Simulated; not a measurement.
## LiSi32 (charge +1): single-point calculation (part 1 of 2)

System: LiSi32 (defect cell, 33 atoms in the cell, total charge +1).
Method: DFT PBE, scalar-relativistic, plane waves, PAW, spin-polarised.

The structure derives from a Materials Project entry. Figures and captions count atoms from 1; the log counts them from 0 in places.

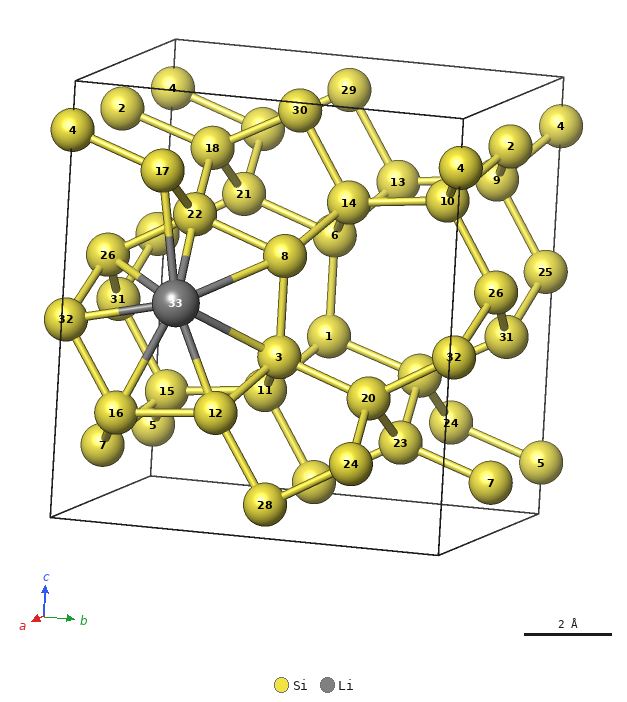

**Figure 1.** The structure (ball-and-stick view of the cell of the calculation, seen slightly off an axis; atoms are numbered from 1 in the order of the input). An atom can appear more than once, as a periodic image. Near neighbours in the periodic cell (some may lie outside the picture): Si has 1 Li at 2.66 to 3.09 Å and 4 Si at 2.30 to 2.44 Å; Si has 4 Si at 2.30 to 2.41 Å; Li has 12 Si at 2.66 to 3.09 Å.

## The input
```yaml
crystal:
  lattice:
    - [-1.0e-06, -7.691861, 0.0]
    - [6.1674, 1.922965, 6.288814]
    - [-7.661131, 1.922965, 6.288814]
  atoms:
    - { symbol: Si, position: [0.2174568868, 0.4914854851, 0.3830924003] }
    - { symbol: Si, position: [0.4665230993, 0.9908571386, 0.8849931826] }
    - { symbol: Si, position: [0.7157986341, 0.4919060901, 0.3833476943] }
    - { symbol: Si, position: [0.9678028992, 0.9922751297, 0.8839928695] }
    - { symbol: Si, position: [0.0329946722, 0.0071490366, 0.1212026891] }
    - { symbol: Si, position: [0.2822284728, 0.507354062, 0.6216245769] }
    - { symbol: Si, position: [0.5302583143, 0.0055266428, 0.1223348738] }
    - { symbol: Si, position: [0.7813267229, 0.5083645056, 0.6221300995] }
    - { symbol: Si, position: [0.1624112744, 0.8849723761, 0.771009413] }
    - { symbol: Si, position: [0.6628676912, 0.8867129693, 0.7708862882] }
    - { symbol: Si, position: [0.4120446866, 0.384142526, 0.2693397493] }
    - { symbol: Si, position: [0.9109449013, 0.3857101199, 0.2646118351] }
    - { symbol: Si, position: [0.0861590816, 0.6135973827, 0.7349451736] }
    - { symbol: Si, position: [0.5864018733, 0.6153584892, 0.735324187] }
    - { symbol: Si, position: [0.3366453852, 0.1137979042, 0.235881619] }
    - { symbol: Si, position: [0.8359029059, 0.1124851655, 0.234435416] }
    - { symbol: Si, position: [0.0135438746, 0.2403436394, 0.8165193635], spin: 0.2 }
    - { symbol: Si, position: [0.5145059461, 0.2399430379, 0.8212631952] }
    - { symbol: Si, position: [0.2622551648, 0.7409311118, 0.318914298] }
    - { symbol: Si, position: [0.7621786746, 0.7386232691, 0.3141965314] }
    - { symbol: Si, position: [0.2405474605, 0.2586680591, 0.691153853], spin: 0.2 }
    - { symbol: Si, position: [0.7342932869, 0.2597919456, 0.6917599257], spin: 0.2 }
    - { symbol: Si, position: [0.483250566, 0.757123828, 0.1880763599] }
    - { symbol: Si, position: [0.9866879132, 0.7589528978, 0.1869388745] }
    - { symbol: Si, position: [0.1465364426, 0.0192794986, 0.5698720076] }
    - { symbol: Si, position: [0.6458075283, 0.02046083, 0.5699805383] }
    - { symbol: Si, position: [0.3952932074, 0.5187513996, 0.0686038129] }
    - { symbol: Si, position: [0.8957594471, 0.5222989518, 0.0650764706] }
    - { symbol: Si, position: [0.1035835341, 0.4786969729, 0.9352914943] }
    - { symbol: Si, position: [0.6021155213, 0.4806798717, 0.9359348736] }
    - { symbol: Si, position: [0.3535551209, 0.9803797371, 0.4373287169] }
    - { symbol: Si, position: [0.8518240127, 0.9738927619, 0.4372086333] }
    - { symbol: Li, position: [0.9448618499, 0.2762971984, 0.5093286886], spin: 0.2 }
magnetization:
  spin_polarized: true
total_charge: 1
basis:
  ecutwfc: 420
  fft_grid_basis: typed
kpoints:
  mp_grid: { grid: [2, 2, 1] }
hamiltonian:
  xc: pbe
  pseudopotentials: { kind: paw }
scf:
  occupations: { method: gaussian, width: 0.05 }
output:
  forces: true
  stress: false
  eigenvalues: true
  bader: true
  write_density: true
  volumetric_format: npy
  populations: true
```

Machine: 4 threads of Intel Xeon (Granite Rapids), 32 GiB of memory available, shared host.

Command:
```bash
dft run input.yaml --threads 4 --pin off --max-ram 10240MiB --backend cpu --events-out ev --progress --plain --runs-dir out
```

## Log
```
Engine: dft, x86_64-unknown-linux-gnu
Pseudopotentials: kind: paw
Pseudopotential: Si, paw, valence charge 4, recommended cutoff 420 eV (normal), Si.paw
Pseudopotential: Li, paw, valence charge 3, recommended cutoff 420 eV (normal), Li.paw
Functional definition: PBE
  parameter kappa = 0.804
  parameter beta = 0.06672455060314922
  exchange = pbe_x(kappa = kappa, mu = beta*pi^2/3)
  correlation = pbe_c(beta = beta)
Crystal: 33 atoms, lattice volume = 668.923 Å³
Basis set: ecut = 420 eV, 13067 PW (Γ), exchange–correlation on 108×128×144 points (8 copies of the dense FFT grid, shifted against one another)
Bands: 99, of which v1, the nominal top of the filled ones, is band 65 counted from 1 (64 counted from 0)
Symmetry: 1 space group operations
Space group: P1 (ITA 1), of the structure as read, at distance tolerance 8.7e-5 Å
Magnetic group: BNS 1.1 (UNI 1), of the structure as read, at distance tolerance 8.7e-5 Å
k-points: 4
Non-local potential: Si, projectors of the file, l = 0: 2, l = 1: 2, l = 2: 2
Non-local potential: Li, projectors of the file, l = 0: 3, l = 1: 2, l = 2: 1
PAW form: soft (Blöchl's): semilocal exchange-correlation on the pseudo side does not see the compensation charge
PAW one-centre angular grid: Si, 110 points (default); XC on 64 Gauss nodes
PAW one-centre angular grid: Li, 110 points (default); XC on 64 Gauss nodes
Initial density: superposition of atomic densities (chi_scale 0.1, normalization cell, long waves kept (reshape's long-wave potential 0.08 eV rms))
Starting moments: Σ|m| = 0.8 μB on 4 of 33 sites
Initial wavefunctions: pseudopotential atomic-orbital guess
Functional: x = pbe(κ = 0.804, μ = 0.2195149727645171), c = pbe(β = 0.06672455060314922)
SCF iter   1: F=—  HF=-20558.086725 eV  |F-HF|=—  |Δ(HF+E_count)|=         —  Δρ=2.34e-2 (↑2.26e-2 ↓2.34e-2)  dr2=1.68e1  dr2_m=8.60e-2  M=0.000 μB ∫|m|=0.159 μB  β_m=0.30  ethr=3.10e-3  ⟨swp⟩=6.5  Hψ=3906  notcnv=0  defer=49
preconditioner: auto → Resta (q_TF=auto, 2.076 Å⁻¹)  ε∞=5.1  [insulator: Δε(μ)=0.315 eV  Ē_g=7.980 eV  σ=0.050 eV  W_gap=1.00  n_scr=106 (ndim 8)  ℏωp=16.2 eV  f_vac=0.000  D(μ)=0.00/eV (n_scr^D=0)  ε∞_Penn≈5.1]
spin=Collinear: Resta preconditioning applied to the charge; magnetization (m = ρ↑ − ρ↓) channel mixes plain (no charge-response kernel on spin).
SCF iter   2: F=—  HF=-20556.234704 eV  |F-HF|=—  |Δ(HF+E_count)|=    1.85e0  Δρ=1.74e-2 (↑1.68e-2 ↓1.74e-2)  dr2=8.95e0  dr2_m=4.31e-2  M=0.000 μB ∫|m|=0.123 μB  β_m=0.30  ethr=3.10e-3  ⟨swp⟩=1.0  Hψ=912  notcnv=0  defer=81
SCF iter   3: F=—  HF=-20554.212016 eV  |F-HF|=—  |Δ(HF+E_count)|=    2.02e0  Δρ=3.42e-3 (↑3.42e-3 ↓3.26e-3)  dr2=5.44e-1  dr2_m=2.15e-2  M=0.006 μB ∫|m|=0.097 μB  β_m=0.30  ethr=3.10e-3  ⟨swp⟩=3.2  Hψ=1234  notcnv=0  defer=81
SCF iter   4: F=—  HF=-20554.189578 eV  |F-HF|=—  |Δ(HF+E_count)|=   2.24e-2  Δρ=1.94e-3 (↑1.84e-3 ↓1.94e-3)  dr2=9.23e-2  dr2_m=1.09e-2  M=0.003 μB ∫|m|=0.073 μB  β_m=0.30  ethr=4.18e-4  ⟨swp⟩=3.4  Hψ=1095  notcnv=0  defer=222
SCF iter   5: F=—  HF=-20554.209634 eV  |F-HF|=—  |Δ(HF+E_count)|=   2.01e-2  Δρ=1.32e-3 (↑1.32e-3 ↓1.32e-3)  dr2=2.90e-2  dr2_m=5.52e-3  M=0.002 μB ∫|m|=0.057 μB  β_m=0.30  ethr=7.10e-5  ⟨swp⟩=2.1  Hψ=1015  notcnv=0  defer=222
SCF iter   6: F=—  HF=-20554.237180 eV  |F-HF|=—  |Δ(HF+E_count)|=   2.75e-2  Δρ=7.48e-4 (↑7.44e-4 ↓7.48e-4)  dr2=4.89e-3  dr2_m=2.80e-3  M=0.001 μB ∫|m|=0.045 μB  β_m=0.30  ethr=2.23e-5  ⟨swp⟩=2.0  Hψ=908  notcnv=0  defer=222
SCF iter   7: F=—  HF=-20554.244148 eV  |F-HF|=—  |Δ(HF+E_count)|=   6.97e-3  Δρ=5.19e-4 (↑5.07e-4 ↓5.19e-4)  dr2=1.29e-3  dr2_m=1.43e-3  M=0.001 μB ∫|m|=0.036 μB  β_m=0.30  ethr=3.76e-6  ⟨swp⟩=2.0  Hψ=1082  notcnv=0  defer=222
Mixer restart at iter 7: flushing history
spin-set hold released at iteration 7 (site moments contracting): the magnetisation degrees of freedom join the quasi-Newton model from the next iteration; the mixer history was flushed
SCF iter   8: F=—  HF=-20554.244710 eV  |F-HF|=—  |Δ(HF+E_count)|=   5.63e-4  Δρ=3.71e-4 (↑3.66e-4 ↓3.71e-4)  dr2=5.85e-4  dr2_m=7.33e-4  M=0.000 μB ∫|m|=0.028 μB  β_m=0.65  ethr=9.90e-7  ⟨swp⟩=2.1  Hψ=809  notcnv=0  defer=222
SCF iter   9: F=—  HF=-20554.245597 eV  |F-HF|=—  |Δ(HF+E_count)|=   8.87e-4  Δρ=3.16e-5 (↑2.84e-5 ↓3.16e-5)  dr2=1.65e-5  dr2_m=3.13e-6  M=0.000 μB ∫|m|=0.007 μB  β_m=0.75  ethr=4.50e-7  ⟨swp⟩=2.0  Hψ=1092  notcnv=0  defer=222
SCF iter  10: F=—  HF=-20554.245609 eV  |F-HF|=—  |Δ(HF+E_count)|=   1.21e-5  Δρ=1.23e-5 (↑1.23e-5 ↓1.22e-5)  dr2=3.16e-6  dr2_m=5.38e-7  M=0.000 μB ∫|m|=0.003 μB  β_m=0.88  ethr=1.27e-8  ⟨swp⟩=2.0  Hψ=1306  notcnv=0  defer=222
SCF iter  11: F=—  HF=-20554.245618 eV  |F-HF|=—  |Δ(HF+E_count)|=   8.26e-6  Δρ=3.87e-6 (↑3.87e-6 ↓3.64e-6)  dr2=4.81e-7  dr2_m=4.48e-8  M=0.000 μB ∫|m|=0.001 μB  β_m=0.94  ethr=2.43e-9  ⟨swp⟩=2.0  Hψ=1084  notcnv=0  defer=222
SCF iter  12: F=—  HF=-20554.245619 eV  |F-HF|=—  |Δ(HF+E_count)|=   1.04e-6  Δρ=9.07e-7 (↑9.02e-7 ↓9.07e-7)  dr2=5.01e-8  dr2_m=1.37e-9  M=-0.000 μB ∫|m|=0.000 μB  β_m=0.97  ethr=7.69e-11  ⟨swp⟩=15.6  Hψ=5638  notcnv=0
SCF iter  13: F=—  HF=-20554.245619 eV  |F-HF|=—  |Δ(HF+E_count)|=   3.06e-8  Δρ=3.40e-7 (↑3.00e-7 ↓3.40e-7)  dr2=5.40e-9  dr2_m=2.32e-10  M=-0.000 μB ∫|m|=0.000 μB  β_m=0.98  ethr=3.85e-11  ⟨swp⟩=4.0  Hψ=1945  notcnv=0
SCF iter  14: F=-20554.245619 eV  HF=-20554.245619 eV  |F-HF|=2.29e-10  |Δ(HF+E_count)|=   2.71e-9  Δρ=9.86e-8 (↑9.86e-8 ↓8.60e-8)  dr2=6.74e-10  dr2_m=1.95e-11  M=-0.000 μB ∫|m|=0.000 μB  ethr=4.16e-12  ⟨swp⟩=3.0  Hψ=1501  notcnv=0
SCF 1 converged in 14 iterations: F = -20554.245619 eV  dr2 = 6.74e-10
  greatest PAW one-centre occupation: 1.000 electrons in one spin orbital (limit 2), on the Li atom at site 32 (counted from 0), in its partial waves of l = 0
```

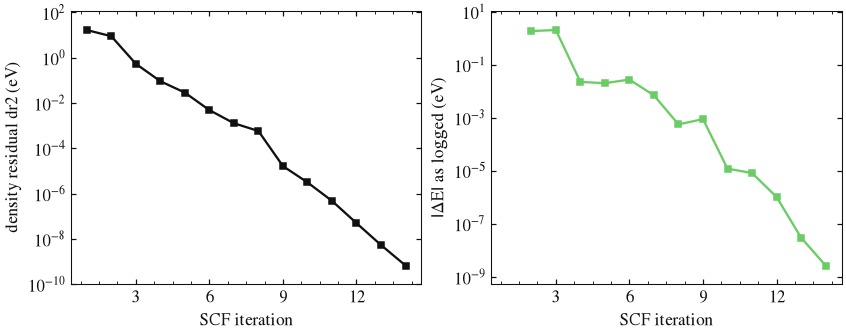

**Figure 2.** Convergence of the self-consistent field: density residual dr2 and size of the energy change against the SCF iteration. The residual falls at every step.

```
WARN: the starting moments were not kept: the SCF closed with an absolute magnetisation of 2.3e-5 μB, where they sum to 0.8 μB in size (4 sites). That is at most 0.1 of that sum. Measured as dr2_m measures the in/out step, that magnetisation stands 7.3e-12 eV from none, at or under the dr2_threshold of 1.0e-7 eV: it is no larger than a step whose dr2_m would equal this threshold. The system may hold no moment; this SCF shows only that its start led to no more than that. To try another start: raise the starting moments (crystal.atoms[].spin, magnetization.per_species, magnetization.initial_magnetization, or on a non-collinear deck that types none of these the spinor_matrix: blocks that start its atoms; where the total moment is fixed, keep their sum and leave initial_magnetization as it is; typed ones take the place of any that the run laid by itself, positive ones on a crystal's lanthanoids without a Hubbard term where scf.initial_density.shell_occupations: [] is typed) or, if the notice of its spin-set hold's release reads "site moments contracting" or "site moments show no strong build", lengthen the hold (scf.mixing.spin_hold: { on: { confirm: 4 } }). Each may lead to a state that holds a moment. A second SCF, from the converged charge density, with the starting moments and any scf.initial_density.shell_occupations laid on it anew, would have followed, and was not run: the deck does not ask for one (magnetization.retry_lost_moments is false, the default). To let it run, set magnetization.retry_lost_moments: true and run the deck again, where that key's refused combinations let it; where memory then withholds it, that run's warning says so.
SCF converged after 14 iterations
Magnetization: -0.0000 μB (65.0000 up, 65.0000 down)
Absolute magnetization: 0.0000 μB (∫|ρ↑−ρ↓|, with the PAW one-centre terms)
Spin contamination: 0.0000 ħ² per cell (⟨S²⟩ above its minimum at these occupations)
Per-site moments (μB) at R_I (Å): [(-1.0498629344500006e-7, 0.9655463088272813), (6.128676678092545e-8, 0.9636415226334838), (-9.133066912330101e-8, 0.963464873763199), (5.780570628824556e-7, 0.9655972024002173), (6.05612105062207e-8, 0.9634518106306255), (3.294406545600804e-7, 0.9709161731926593), (1.0217130967246482e-7, 0.9641879377593993), (3.0057224820732693e-7, 0.9706534510528283), (-1.0439517577068843e-7, 0.9790184223049568), (-9.545236820936922e-8, 0.9799149852437966), (2.8621040135423814e-8, 0.9793496000718135), (5.5735523345431114e-8, 0.9895243530291559), (1.1696167292133052e-8, 0.9791107742123741), (3.419473426027763e-8, 0.9802227974951241), (-6.315464682370304e-8, 0.979142173184862), (-1.8023779482854767e-8, 0.9814878600805182), (-1.083105000909628e-6, 0.9548090674142256), (3.898195795362755e-7, 0.950675574842868), (3.7990727291301043e-7, 0.9572174575739919), (4.3468572441305894e-7, 0.9528144332133659), (-5.329252187457303e-7, 0.950675574842868), (-5.448240260223975e-7, 0.9526192969692798), (-2.664155115107978e-7, 0.9561085461562207), (-2.7837079346420565e-7, 0.9550173775435676), (4.2643652656117664e-7, 0.962552378064683), (4.059283714886847e-7, 0.9622653929701941), (3.015372537305607e-8, 0.9561085461562207), (5.533724675778685e-8, 0.9550173775435676), (5.559703904589291e-7, 0.9548090674142256), (2.416096392449045e-8, 0.9552951104395706), (-1.8824338778062713e-7, 0.9576338504535548), (-1.822144530135518e-7, 0.9528144332133659), (-3.3424408696825824e-7, 1.0988156894448253)]
Free energy (F): -20554.245619 eV
Harris-Foulkes:  -20554.245619 eV  (|F-HF|=2.29e-10)
Internal energy: -20554.245424 eV  (E = F + TS)
E sigma→0 (E₀):  -20554.245522 eV
Entropy (-TS):   -0.000194 eV (-0.006 meV/atom)
Fermi energy:    6.195894 eV
--- Per-component energies (eV) ---
  E_band       = 28.480054
  E_kinetic    = 1305.575087
  E_local      = -1228.421323  (includes V_loc(G=0)·N_el)
  E_nonlocal   = 793.264014
  E_hartree    = 374.306005
  E_xc         = -1768.117146
  E_vxc        = -1498.566065  (∫ρ·V_xc dr)
  E_paw        = -16429.963778  (= ΣΔE_a)
  E_vpaw       = -91.983512  (= ΣTr[D̂ρ^β])
  E_aug_tail   = 0.000210  (compensation charges beyond the density's cutoff)
  E_ewald      = -3600.888493
  E_smearing   = -0.000194  (= −TS)
  E_closure    = -0.000000  (closes the sum)
  E_deformation_potential = 12.283080  (in the stress; not in F)
  Σ components = -20554.245619   (vs F -20554.245619, Δ=0.00e0)
```

Run time: the run behind this (33 atoms in its input) took 99 s on 4 threads of Intel Xeon 6975P-C (Granite Rapids). The machine was shared, so the time is rough. The program was a development build.
